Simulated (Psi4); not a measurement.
**C4H8 (isobutene): B3LYP/6-31G(d) (spherical functions)**

What is the vertical singlet–triplet gap of C4H8 (isobutene) at B3LYP/6-31G* (spherical functions)? 

The results are computed with Psi4 1.11.

**Experimental background.**

From NIST CCCBDB, for the gas: dipole moment 0.5 D.

The results are compared with them further down.

### 1 The molecule

C4H8 has 12 atoms, charge 0, and is taken as a singlet. SMILES: `C=C(C)C`. The shape is that of a PBE0-D4/def2-TZVP optimisation.

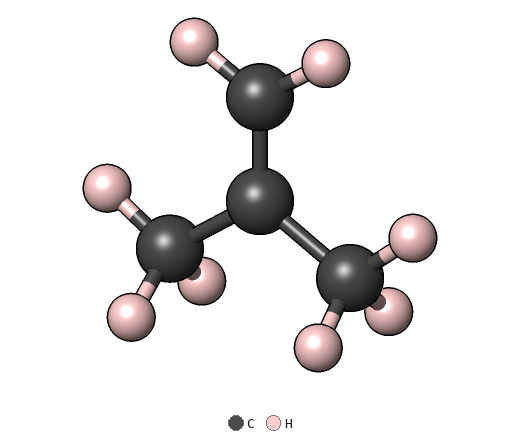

The structure, seen from a chosen angle (carbon dark grey, hydrogen pink).

### 2 The energy at B3LYP/6-31G(d) (spherical functions)

The input, job.py:

```python
import psi4

psi4.set_memory(2200000000)
psi4.set_num_threads(1)
psi4.core.set_output_file('psi4.out', False)

m = psi4.geometry("""
C     -0.574120     1.411480    -0.250890
C     -0.080110     0.196690    -0.034980
C      0.052960    -0.375770     1.340390
C      0.379100    -0.686080    -1.151630
H     -0.665480     1.815140    -1.253360
H     -0.904100     2.041770     0.567700
H     -0.516670    -1.306910     1.430310
H     -0.299190     0.318290     2.104310
H      1.096630    -0.627710     1.556930
H     -0.178340    -1.628870    -1.155760
H      0.254300    -0.208180    -2.123920
H      1.435040    -0.949860    -1.029100
units angstrom
symmetry c1
""")

options = {'basis': '6-31G*', 'puream': True, 'e_convergence': 1e-09, 'd_convergence': 1e-08, 'scf_type': 'pk', 'dft_radial_points': 99, 'dft_spherical_points': 590}
psi4.set_options(options)

energy_value, wavefunction = psi4.energy('b3lyp', return_wfn=True)
print(f'b3lyp energy: {energy_value:.10f} Eh')
```

Command:

```
$ python job.py
```

psi4.out:

```text
[...]
  Running in c1 symmetry.
[...]
  Nuclear repulsion =  120.176034512544092
[...]
  Multiplicity = 1
[...]
  Nalpha       = 16
  Nbeta        = 16
[...]
    Number of basis functions: 72
[...]
   @RKS iter   1:  -156.85614047159220   -3.00281e-01   1.12254e-02 ADIIS/DIIS
[...]
   @RKS iter  10:  -157.22382012029985   -8.24230e-12   6.50211e-09 DIIS
[...]
    Orbital Energies [Eh]
    ---------------------
    Doubly Occupied:
       1A    -10.183203     2A    -10.167906     3A    -10.167871
       4A    -10.156718     5A     -0.804050     6A     -0.690746
       7A     -0.675802     8A     -0.519908     9A     -0.449942
      10A     -0.441313    11A     -0.430049    12A     -0.383819
      13A     -0.368185    14A     -0.361159    15A     -0.335558
      16A     -0.239698
[...]
  @RKS Final Energy:  -157.22382012029985
   => Energetics <=
    Nuclear Repulsion Energy =            120.1760345125440921
    One-Electron Energy =                -447.6613346711455961
    Two-Electron Energy =                 190.2665516294507597
    DFT Exchange-Correlation Energy =     -20.0050715911491075
    Empirical Dispersion Energy =           0.0000000000000000
    VV10 Nonlocal Energy =                  0.0000000000000000
    Total Energy =                       -157.2238201202998482
[...]
 Multipole Moments:
 ------------------------------------------------------------------------------------
     Multipole            Electronic (a.u.)      Nuclear  (a.u.)        Total (a.u.)
 ------------------------------------------------------------------------------------
 L = 1.  Multiply by 2.5417464519 to convert [e a0] to [Debye]
 Dipole X            :         -0.4594580            0.5349890            0.0755310
 Dipole Y            :          1.1294838           -1.3155160           -0.1860323
 Dipole Z            :         -0.2007874            0.2338354            0.0330481
 Magnitude           :                                                    0.2034825
[...]
```

The script printed:

```text
b3lyp energy: -157.2238201203 Eh
```

It took 16 s on 1 thread of Intel Xeon Platinum 8488C (Sapphire Rapids), shared host; peak memory 1.5 GiB.

### 3 The triplet: energy and gradient at UB3LYP/6-31G(d) (spherical functions)

The input, calc.py:

```python
import psi4

psi4.set_memory('2200 MB')
psi4.set_num_threads(1)
psi4.core.set_output_file('psi4.out', False)

m = psi4.geometry("""
0 3
C     -1.08492956     2.66731063    -0.47411339
C     -0.15138596     0.37169023    -0.06610262
C      0.10007990    -0.71010239     2.53297000
C      0.71639517    -1.29650330    -2.17626530
H     -1.25757494     3.43011748    -2.36850714
H     -1.70850139     3.85838611     1.07279752
H     -0.97636480    -2.46970197     2.70289417
H     -0.56538716     0.60148093     3.97656958
H      2.07233036    -1.18619999     2.94217130
H     -0.33701376    -3.07811819    -2.18406987
H      0.48055735    -0.39340318    -4.01362711
H      2.71183258    -1.79497526    -1.94471715
units bohr
symmetry c1
no_reorient
no_com
""")

psi4.set_options({
    'basis': '6-31G*',
    'reference': 'uks',
    'puream': True,
    'e_convergence': 1e-09,
    'd_convergence': 1e-08,
    'scf_type': 'pk',
    'dft_radial_points': 99,
    'dft_spherical_points': 590,
    'maxiter': 100,
})

e = psi4.gradient('b3lyp')
print('gradient / Eh bohr^-1')
print(e.np.round(6))
for k, v in sorted(psi4.core.scalar_variables().items()):
    print(f'{k:45s} {v:18.10f}')
```

Command:

```
$ python calc.py
```

psi4.out:

```text
[...]
  Running in c1 symmetry.
[...]
  Nuclear repulsion =  120.176034527962145
[...]
  Multiplicity = 3
[...]
  Nalpha       = 17
  Nbeta        = 15
[...]
    Number of basis functions: 72
[...]
   @UKS iter   1:  -156.69045648662515   -1.34597e-01   1.11163e-02 ADIIS/DIIS
[...]
   @UKS iter  12:  -157.05861173586635   -3.69482e-12   4.92039e-09 DIIS
[...]
   @S^2 Observed:                2.006696276E+00
[...]
  @UKS Final Energy:  -157.05861173586635
   => Energetics <=
    Nuclear Repulsion Energy =            120.1760345279621447
    One-Electron Energy =                -447.4559684383651756
    Two-Electron Energy =                 190.2705526153806943
    DFT Exchange-Correlation Energy =     -20.0492304408440276
    Empirical Dispersion Energy =           0.0000000000000000
    VV10 Nonlocal Energy =                  0.0000000000000000
    Total Energy =                       -157.0586117358663500
[...]
 Multipole Moments:
 ------------------------------------------------------------------------------------
     Multipole            Electronic (a.u.)      Nuclear  (a.u.)        Total (a.u.)
 ------------------------------------------------------------------------------------
 L = 1.  Multiply by 2.5417464519 to convert [e a0] to [Debye]
 Dipole X            :          2.1286693           -2.0991645            0.0295048
 Dipole Y            :         -5.2349194            5.1619569           -0.0729624
 Dipole Z            :          0.9305038           -0.9175566            0.0129473
 Magnitude           :                                                    0.0797601
[...]
  -Total Gradient:
     Atom            X                  Y                   Z
    ------   -----------------  -----------------  -----------------
       1        0.074397574623    -0.182991201941     0.032520692744
       2       -0.075945747820     0.186773814324    -0.033194836340
       3        0.002327278358    -0.007515143471     0.010586419813
       4        0.004712192604    -0.009760444602    -0.007512712861
       5        0.001326281559    -0.003028751846    -0.000679741957
       6        0.001024200831    -0.002725905060     0.001706045418
       7        0.002251580110     0.006312854033    -0.003849574484
       8        0.000689305637    -0.000978655306    -0.003534017193
       9       -0.005534727379     0.003032740335    -0.004464472028
      10        0.001396940273     0.007119639292     0.002657594691
      11       -0.000260384903    -0.000075348111     0.003718278597
      12       -0.006386964405     0.003842477488     0.002045239542
[...]
```

Standard output:

```text
gradient / Eh bohr^-1
[[ 7.43980e-02 -1.82991e-01  3.25210e-02]
 [-7.59460e-02  1.86774e-01 -3.31950e-02]
 [ 2.32700e-03 -7.51500e-03  1.05860e-02]
 [ 4.71200e-03 -9.76000e-03 -7.51300e-03]
 [ 1.32600e-03 -3.02900e-03 -6.80000e-04]
 [ 1.02400e-03 -2.72600e-03  1.70600e-03]
 [ 2.25200e-03  6.31300e-03 -3.85000e-03]
 [ 6.89000e-04 -9.79000e-04 -3.53400e-03]
 [-5.53500e-03  3.03300e-03 -4.46400e-03]
 [ 1.39700e-03  7.12000e-03  2.65800e-03]
 [-2.60000e-04 -7.50000e-05  3.71800e-03]
 [-6.38700e-03  3.84200e-03  2.04500e-03]]
CURRENT ENERGY                                   -157.0586117359
CURRENT REFERENCE ENERGY                         -157.0586117359
DD SOLVATION ENERGY                                 0.0000000000
DFT FUNCTIONAL TOTAL ENERGY                      -157.0586117359
DFT TOTAL ENERGY                                 -157.0586117359
DFT VV10 ENERGY                                     0.0000000000
DFT XC ENERGY                                     -20.0492304408
GRID ELECTRONS ALPHA                               16.9999999681
GRID ELECTRONS BETA                                14.9999998837
GRID ELECTRONS TOTAL                               31.9999998518
NUCLEAR REPULSION ENERGY                          120.1760345280
ONE-ELECTRON ENERGY                              -447.4559684384
PCM POLARIZATION ENERGY                             0.0000000000
PE ENERGY                                           0.0000000000
SCF ITERATION ENERGY                             -157.0586117359
SCF ITERATIONS                                     12.0000000000
SCF TOTAL ENERGY                                 -157.0586117359
TWO-ELECTRON ENERGY                               190.2705526154
XC GRID RADIAL POINTS                              99.0000000000
XC GRID SPHERICAL POINTS                          590.0000000000
XC GRID TOTAL POINTS                           655269.0000000000
```

Wall time 34 s (1 thread of Intel Xeon Platinum 8488C (Sapphire Rapids), shared host); peak memory 1.6 GiB.

### 4 Outcome

Level: B3LYP/6-31G* (spherical functions).

```
                                        quantity          value
                           singlet: total energy  -157.22382 Eh
                          singlet: dipole moment         0.52 D
                            singlet: HOMO energy       -6.52 eV
                            singlet: LUMO energy        0.90 eV
                          singlet: HOMO–LUMO gap        7.43 eV
                           triplet: total energy  -157.05861 Eh
                          triplet: dipole moment         0.20 D
     triplet: HOMO energy (highest over α and β)       -2.08 eV
                                   triplet: ⟨S²⟩          2.007
               triplet: largest force on an atom    10.507 eV/Å
vertical energy of the triplet above the singlet       4.496 eV
```

In words: At this shape the triplet lies 4.50 eV (104 kcal/mol) above the singlet. At B3LYP/6-31G*: The measured dipole moment is 0.50 D (NIST CCCBDB); the computed value is 0.02 D (3 %) too high.
